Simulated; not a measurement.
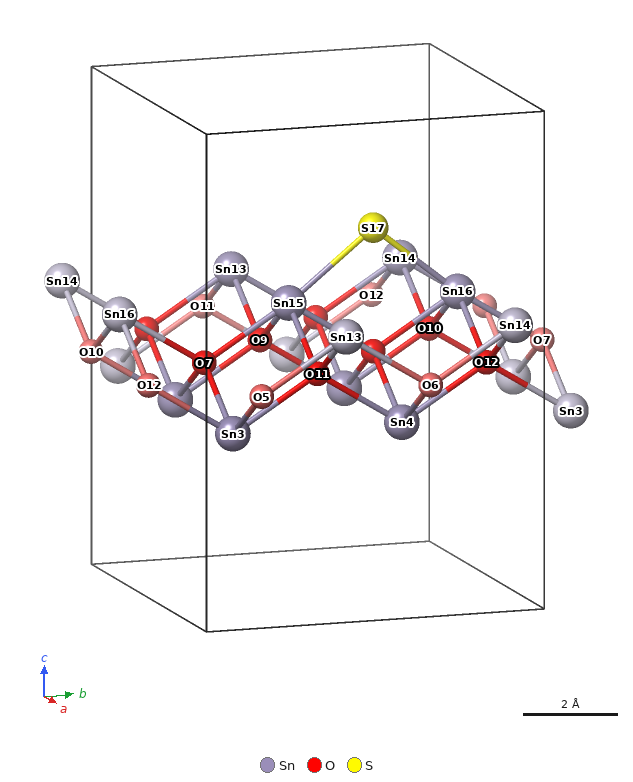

*The structure as given in the input (ball-and-stick view of the cell of the calculation, with the vacuum cut short, seen slightly off an axis; neighbours outside the cell are drawn fainter; atoms are numbered from 1 in the order of the input). An atom can appear more than once, as a periodic image.*

Near neighbours in the periodic cell (some may lie outside the picture): Sn has 4 O at 2.24 to 2.25 Å; O has 4 Sn at 2.24 to 2.25 Å; Sn has 4 O at 2.24 to 2.25 Å and 1 S at 2.44 Å; S has 2 Sn at 2.44 Å.

# Geometry relaxation, with input and output: Sn8SO8 (part 1 of 4)

System: Sn8SO8 (slab, 17 atoms in the cell).
Method: DFT PBE+D3(BJ), scalar-relativistic, plane waves, PAW, spin-polarised.

The structure derives from a Materials Project entry. It belongs to a series of runs on one base structure; here: S at a top O site, atoms relaxed. Figures and captions count atoms from 1; the log counts them from 0 in places.

**The program's output**
```
Engine: dft, x86_64-unknown-linux-gnu
Pseudopotentials: kind: paw
Pseudopotential: Sn, paw, valence charge 14, recommended cutoff 420 eV (normal), Sn.paw
Pseudopotential: O, paw, valence charge 6, recommended cutoff 420 eV (normal), O.paw
Pseudopotential: S, paw, valence charge 6, recommended cutoff 420 eV (normal), S.paw
Functional definition: PBE
  parameter kappa = 0.804
  parameter beta = 0.06672455060314922
  exchange = pbe_x(kappa = kappa, mu = beta*pi^2/3)
  correlation = pbe_c(beta = beta)
Crystal: 17 atoms, lattice volume = 1279.817 Å³
Basis set: ecut = 420 eV, 25061 PW (Γ), exchange–correlation on 108×108×300 points (8 copies of the dense FFT grid, shifted against one another)
Bands: 101, of which v1, the nominal top of the filled ones, is band 83 counted from 1 (82 counted from 0)
Symmetry: 1 space group operations
k-points: 10 of 16 (time reversal used)
Non-local potential: Sn, projectors of the file, l = 0: 2, l = 1: 2, l = 2: 2, l = 3: 2
Non-local potential: O, projectors of the file, l = 0: 2, l = 1: 2, l = 2: 1
Non-local potential: S, projectors of the file, l = 0: 2, l = 1: 2, l = 2: 2
PAW form: soft (Blöchl's): semilocal exchange-correlation on the pseudo side does not see the compensation charge
PAW one-centre angular grid: Sn, 590 points (default); XC on 64 Gauss nodes
PAW one-centre angular grid: O, 110 points (default); XC on 64 Gauss nodes
PAW one-centre angular grid: S, 110 points (default); XC on 64 Gauss nodes
Initial density: superposition of atomic densities (neutral atoms: chi_scale 0, normalization atom)
Starting moments: Σ|m| = 2 μB on 1 of 17 sites
Initial wavefunctions: pseudopotential atomic-orbital guess
Functional: x = pbe(κ = 0.804, μ = 0.2195149727645171), c = pbe(β = 0.06672455060314922)
SCF iter   1: F=—  HF=-53651.700412 eV  |F-HF|=—  |Δ(HF+E_count)|=         —  Δρ=3.31e-2 (↑3.24e-2 ↓3.31e-2)  dr2=6.42e1  dr2_m=5.03e-1  M=0.414 μB ∫|m|=0.585 μB  β_m=0.30  ethr=3.10e-3  p=0.000 e·Å  D=2.70e-7 V/Å  ΔV_dip=-0.00 eV  dr2_dipole=2.88e-2  V_vac-E_F(+/−)=6.20/6.20 eV  ⟨swp⟩=7.0  Hψ=8903  notcnv=0  defer=3
efield: sawtooth ramp at fractional position 0.9800 (placed from the atoms, in the widest stretch of the axis that holds none; the zero of the levels goes with the place), width 0.0400; the density the first Hamiltonian is built on has a dipole p = 0.000 e·Å; the dipole correction subtracts the counter field D = 2.70e-7 V/Å, which shifts the + side's vacuum level by -0.00 eV against the − side's; the planar-averaged density in the ramp window peaks in size at 1.9e-6 e/Å³
preconditioner: auto → LDOS  [metal: Δε(μ)=0.028 eV  Ē_g=17.903 eV  σ=0.050 eV  W_gap=0.31  n_scr=176 (ndim 8)  ℏωp=13.4 eV  f_vac=0.686  D(μ)=3.29/eV (n_scr^D=4)]
spin=Collinear: LDOS preconditioning applied to the charge; magnetization (m = ρ↑ − ρ↓) channel mixes plain (no charge-response kernel on spin).
SCF iter   2: F=—  HF=-53638.072537 eV  |F-HF|=—  |Δ(HF+E_count)|=    1.36e1  Δρ=1.39e-2 (↑1.25e-2 ↓1.39e-2)  dr2=1.00e1  dr2_m=3.17e-1  M=0.120 μB ∫|m|=0.351 μB  β_m=0.30  ethr=3.10e-3  p=-0.583 e·Å  D=-8.24e-2 V/Å  ΔV_dip=1.80 eV  dr2_dipole=1.95e-1  V_vac-E_F(+/−)=5.62/3.81 eV  ⟨swp⟩=5.2  Hψ=5056  notcnv=0  defer=209  κ⁻¹=1.0e0(r=1)
SCF iter   3: F=—  HF=-53636.794449 eV  |F-HF|=—  |Δ(HF+E_count)|=    1.28e0  Δρ=9.12e-3 (↑7.87e-3 ↓9.12e-3)  dr2=3.87e0  dr2_m=1.84e-1  M=0.007 μB ∫|m|=0.301 μB  β_m=0.30  ethr=3.10e-3  p=-0.486 e·Å  D=-6.87e-2 V/Å  ΔV_dip=1.50 eV  dr2_dipole=9.31e-2  V_vac-E_F(+/−)=5.38/3.87 eV  ⟨swp⟩=2.7  Hψ=3027  notcnv=0  defer=212  κ⁻¹=6.8e-2(r=2)
SCF iter   4: F=—  HF=-53636.244376 eV  |F-HF|=—  |Δ(HF+E_count)|=   5.50e-1  Δρ=5.71e-3 (↑4.81e-3 ↓5.71e-3)  dr2=1.11e0  dr2_m=1.01e-1  M=0.000 μB ∫|m|=0.238 μB  β_m=0.30  ethr=2.33e-3  p=-0.325 e·Å  D=-4.59e-2 V/Å  ΔV_dip=1.01 eV  dr2_dipole=7.77e-3  V_vac-E_F(+/−)=5.15/4.15 eV  ⟨swp⟩=3.0  Hψ=2588  notcnv=0  defer=212  κ⁻¹=2.1e-2(r=3)
SCF iter   5: F=—  HF=-53636.111047 eV  |F-HF|=—  |Δ(HF+E_count)|=   1.33e-1  Δρ=3.11e-3 (↑2.57e-3 ↓3.11e-3)  dr2=1.80e-1  dr2_m=5.53e-2  M=0.000 μB ∫|m|=0.187 μB  β_m=0.30  ethr=6.67e-4  p=-0.266 e·Å  D=-3.75e-2 V/Å  ΔV_dip=0.82 eV  dr2_dipole=3.29e-5  V_vac-E_F(+/−)=5.09/4.27 eV  ⟨swp⟩=3.5  Hψ=3141  notcnv=0  defer=214  κ⁻¹=4.3e-3(r=4)
SCF iter   6: F=—  HF=-53636.131539 eV  |F-HF|=—  |Δ(HF+E_count)|=   2.05e-2  Δρ=1.96e-3 (↑1.71e-3 ↓1.96e-3)  dr2=3.23e-2  dr2_m=3.09e-2  M=0.000 μB ∫|m|=0.147 μB  β_m=0.30  ethr=1.09e-4  p=-0.259 e·Å  D=-3.67e-2 V/Å  ΔV_dip=0.80 eV  dr2_dipole=4.97e-5  V_vac-E_F(+/−)=5.11/4.31 eV  ⟨swp⟩=3.0  Hψ=2735  notcnv=0  defer=214  κ⁻¹=8.8e-4(r=5)
SCF iter   7: F=—  HF=-53636.155490 eV  |F-HF|=—  |Δ(HF+E_count)|=   2.40e-2  Δρ=1.34e-3 (↑1.23e-3 ↓1.34e-3)  dr2=6.31e-3  dr2_m=1.75e-2  M=0.000 μB ∫|m|=0.115 μB  β_m=0.30  ethr=1.95e-5  p=-0.262 e·Å  D=-3.70e-2 V/Å  ΔV_dip=0.81 eV  dr2_dipole=4.83e-5  V_vac-E_F(+/−)=5.14/4.33 eV  ⟨swp⟩=2.1  Hψ=2901  notcnv=0  defer=214
Mixer restart at iter 7: flushing history
spin-set hold released at iteration 7 (site moments contracting): the magnetisation degrees of freedom join the quasi-Newton model from the next iteration; the mixer history was flushed
SCF iter   8: F=—  HF=-53636.165666 eV  |F-HF|=—  |Δ(HF+E_count)|=   1.02e-2  Δρ=1.01e-3 (↑9.13e-4 ↓1.01e-3)  dr2=3.29e-3  dr2_m=9.98e-3  M=0.000 μB ∫|m|=0.090 μB  β_m=0.65  ethr=3.80e-6  p=-0.264 e·Å  D=-3.73e-2 V/Å  ΔV_dip=0.82 eV  dr2_dipole=4.30e-5  V_vac-E_F(+/−)=5.15/4.33 eV  ⟨swp⟩=2.0  Hψ=2506  notcnv=0  defer=214
density mixer auto → msr1: gapped (density of states about μ 0.20 of a free-electron gas's, 176 screened modes)
SCF iter   9: F=—  HF=-53636.181323 eV  |F-HF|=—  |Δ(HF+E_count)|=   1.57e-2  Δρ=4.37e-4 (↑4.37e-4 ↓4.34e-4)  dr2=1.10e-2  dr2_m=1.56e-4  M=0.000 μB ∫|m|=0.017 μB  β_m=0.47  ethr=1.98e-6  p=-0.276 e·Å  D=-3.91e-2 V/Å  ΔV_dip=0.85 eV  dr2_dipole=3.65e-5  V_vac-E_F(+/−)=5.18/4.32 eV  ⟨swp⟩=3.0  Hψ=3489  notcnv=0  defer=214
SCF iter  10: F=—  HF=-53636.179315 eV  |F-HF|=—  |Δ(HF+E_count)|=   2.01e-3  Δρ=8.05e-5 (↑8.05e-5 ↓7.32e-5)  dr2=7.63e-5  dr2_m=4.93e-5  M=-0.000 μB ∫|m|=0.011 μB  β_m=0.54  ethr=1.98e-6  p=-0.273 e·Å  D=-3.86e-2 V/Å  ΔV_dip=0.85 eV  dr2_dipole=1.74e-6  V_vac-E_F(+/−)=5.18/4.33 eV  ⟨swp⟩=2.5  Hψ=2954  notcnv=0  defer=211
SCF iter  11: F=—  HF=-53636.179450 eV  |F-HF|=—  |Δ(HF+E_count)|=   1.34e-4  Δρ=4.24e-5 (↑3.91e-5 ↓4.24e-5)  dr2=4.35e-5  dr2_m=1.24e-5  M=-0.000 μB ∫|m|=0.006 μB  β_m=0.53  ethr=2.41e-8  p=-0.271 e·Å  D=-3.84e-2 V/Å  ΔV_dip=0.84 eV  dr2_dipole=1.17e-6  V_vac-E_F(+/−)=5.18/4.34 eV  ⟨swp⟩=20.6  Hψ=12148  notcnv=0
iter 12 did not close the SCF: its close was put off for a magnetic moment that had not settled (scf_convergence_deferred on its scf_iter line)
SCF iter  12: F=-53636.179482 eV  HF=-53636.179482 eV  |F-HF|=2.96e-7  |Δ(HF+E_count)|=   3.22e-5  Δρ=2.28e-5 (↑2.25e-5 ↓2.28e-5)  dr2=1.38e-5  dr2_m=3.04e-6  M=-0.000 μB ∫|m|=0.003 μB  β_m=0.50  ethr=2.41e-8  p=-0.272 e·Å  D=-3.85e-2 V/Å  ΔV_dip=0.84 eV  dr2_dipole=2.46e-9  V_vac-E_F(+/−)=5.18/4.33 eV  ⟨swp⟩=9.3  Hψ=7952  notcnv=0
iter 13 did not close the SCF: its close was put off for a magnetic moment that had not settled (scf_convergence_deferred on its scf_iter line)
SCF iter  13: F=-53636.179493 eV  HF=-53636.179490 eV  |F-HF|=2.88e-6  |Δ(HF+E_count)|=   8.43e-6  Δρ=8.90e-6 (↑8.90e-6 ↓8.22e-6)  dr2=6.03e-7  dr2_m=7.48e-7  M=-0.000 μB ∫|m|=0.002 μB  β_m=0.54  ethr=8.28e-9  p=-0.272 e·Å  D=-3.85e-2 V/Å  ΔV_dip=0.84 eV  dr2_dipole=3.45e-8  V_vac-E_F(+/−)=5.18/4.33 eV  ⟨swp⟩=6.7  Hψ=6721  notcnv=0
iter 14 did not close the SCF: its close was put off for a magnetic moment that had not settled (scf_convergence_deferred on its scf_iter line)
SCF iter  14: F=-53636.179494 eV  HF=-53636.179494 eV  |F-HF|=2.91e-7  |Δ(HF+E_count)|=   3.34e-6  Δρ=3.28e-6 (↑3.28e-6 ↓3.18e-6)  dr2=1.34e-7  dr2_m=1.02e-7  M=-0.000 μB ∫|m|=0.001 μB  β_m=0.55  ethr=3.63e-10  p=-0.272 e·Å  D=-3.85e-2 V/Å  ΔV_dip=0.84 eV  dr2_dipole=5.46e-9  V_vac-E_F(+/−)=5.18/4.33 eV  ⟨swp⟩=5.7  Hψ=7450  notcnv=0
SCF iter  15: F=-53636.179494 eV  HF=-53636.179494 eV  |F-HF|=1.54e-7  |Δ(HF+E_count)|=   2.77e-7  Δρ=1.28e-6 (↑1.17e-6 ↓1.28e-6)  dr2=1.60e-8  dr2_m=1.41e-8  M=0.000 μB ∫|m|=0.000 μB  ethr=8.07e-11  p=-0.272 e·Å  D=-3.85e-2 V/Å  ΔV_dip=0.84 eV  dr2_dipole=3.08e-10  V_vac-E_F(+/−)=5.18/4.33 eV  ⟨swp⟩=3.5  Hψ=6616  notcnv=0
WARN: the starting moments were not kept: the SCF closed with an absolute magnetisation of 3.8e-4 μB, where they sum to 2 μB in size (1 site). That is at most 0.1 of that sum. Measured as dr2_m measures the in/out step, that magnetisation stands 9.9e-9 eV from none, at or under the dr2_threshold of 4.0e-5 eV: it is no larger than a step whose dr2_m would equal this threshold. The system may hold no moment; this SCF shows only that its start led to no more than that. To try another start: raise the starting moments (crystal.atoms[].spin, magnetization.per_species, magnetization.initial_magnetization, or on a non-collinear deck that types none of these the spinor_matrix: blocks that start its atoms; where the total moment is fixed, keep their sum and leave initial_magnetization as it is; typed ones take the place of any that the run laid by itself, positive ones on a crystal's lanthanoids without a Hubbard term where scf.initial_density.shell_occupations: [] is typed) or, if the notice of its spin-set hold's release reads "site moments contracting" or "site moments show no strong build", lengthen the hold (scf.mixing.spin_hold: { on: { confirm: 4 } }). Each may lead to a state that holds a moment. A second SCF, from the converged charge density, with the starting moments and any scf.initial_density.shell_occupations laid on it anew, would have followed, and was not run: the deck does not ask for one (magnetization.retry_lost_moments is false, the default). To let it run, set magnetization.retry_lost_moments: true and run the deck again, where that key's refused combinations let it; where memory then withholds it, that run's warning says so.
SCF 1 converged in 15 iterations: F = -53636.179494 eV  dr2 = 1.60e-8
  greatest PAW one-centre occupation: 0.993 electrons in one spin orbital (limit 2), on the Sn atom at site 3 (counted from 0), in its partial waves of l = 2
relax step   1: F+E_penalty+E_count = -53636.17949407 eV  Δ(F+E_penalty+E_count) = +0.000e0 eV  max|allowed force component| = 1.563e0 eV/Å  Δτ_max = 0.0000 Å  (15 SCF iters, dr2 threshold 4.00e-5 eV, accepted)
Initial density: handed on by an earlier stage of this run
Starting moments: Σ|m| = 2 μB on 1 of 17 sites; this step starts from the density that it was given
Initial wavefunctions: those handed on with the density
iter 1 solved again at ethr=1.92e-4 eV; its pass at ethr=3.10e-3 eV (dr2=3.19e-1 eV) is discarded
```

Run time: the PBE+D3(BJ) relaxation behind this (17 atoms in its input) needed 21 min of wall time on 4 threads of Intel Xeon Platinum 8488C (Sapphire Rapids), with a peak memory of 3.8 GiB. The command was `dft run input.yaml --threads 4 --pin off --max-ram 8847MiB --backend cpu --events-out ev --progress --plain --runs-dir out`. The host was shared, and the program was a development build.
